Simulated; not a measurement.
# ZnCdS₂: Seebeck coefficient of holes by PBEsol and LDA

ZnCdS₂ (space group P4̄m2, No. 115), a = 3.928 Å and c = 5.654 Å. The same cell, computed in the unnamed code with PBEsol and LDA; rigid bands, constant relaxation time.

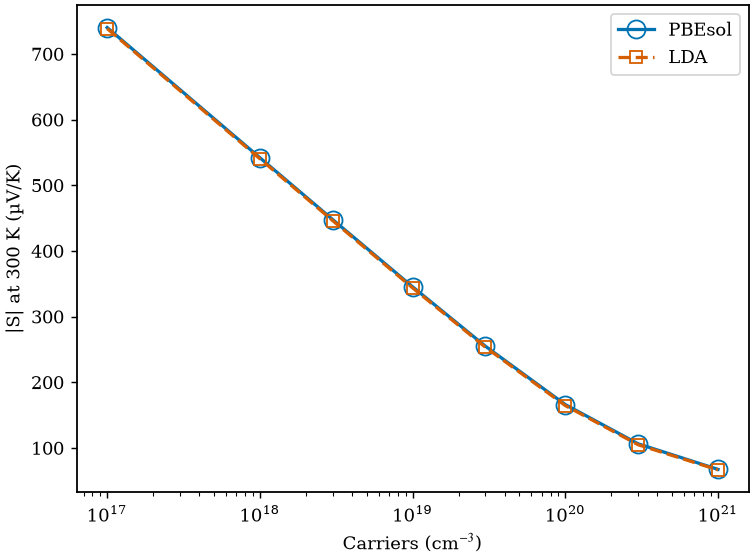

| functional | gap (eV) | |S| at 10²⁰ cm⁻³ (µV/K) |
| --- | --- | --- |
| PBEsol | 1.38 | 166 |
| LDA | 1.25 | 164 |

The gap ranges from 1.25 to 1.38 eV, but |S| of holes at 10²⁰ cm⁻³ differs by only 2 µV/K: with one kind of carrier S depends on the shape of its own band edge, not on the gap. Spin–orbit coupling is left out; it would split the bands at the edges, which can change the curves for holes most. The run says nothing on whether this crystal structure is the stable one.

Measured cost of this study's runs, whether or not they are used above (unnamed code, ZnCdS2, 4 atoms, cutoff 420 eV), all on 2 threads of Arm Neoverse V2, shared host:

| run | level | k-mesh | dense mesh | runs | wall time |
| --- | --- | --- | --- | --- | --- |
| SCF | PBEsol | 4×4×4 | – | 1 | 2.1 s |
| cell relaxation | PBEsol | 8×8×6 | – | 2 | 25 to 31 s each |
| SCF, dense-mesh levels and bands, from a saved state | PBEsol | 8×8×6 | 14×14×10 | 1 | 35 s |
| SCF and states at listed k-points, from a saved state | PBEsol | 8×8×6 | – | 1 | 19 s |
| SCF | LDA | 8×8×6 | – | 1 | 7.7 s |
| SCF, dense-mesh levels and bands, from a saved state | LDA | 8×8×6 | 14×14×10 | 1 | 31 s |
| SCF and states at listed k-points, from a saved state | LDA | 8×8×6 | – | 1 | 17 s |
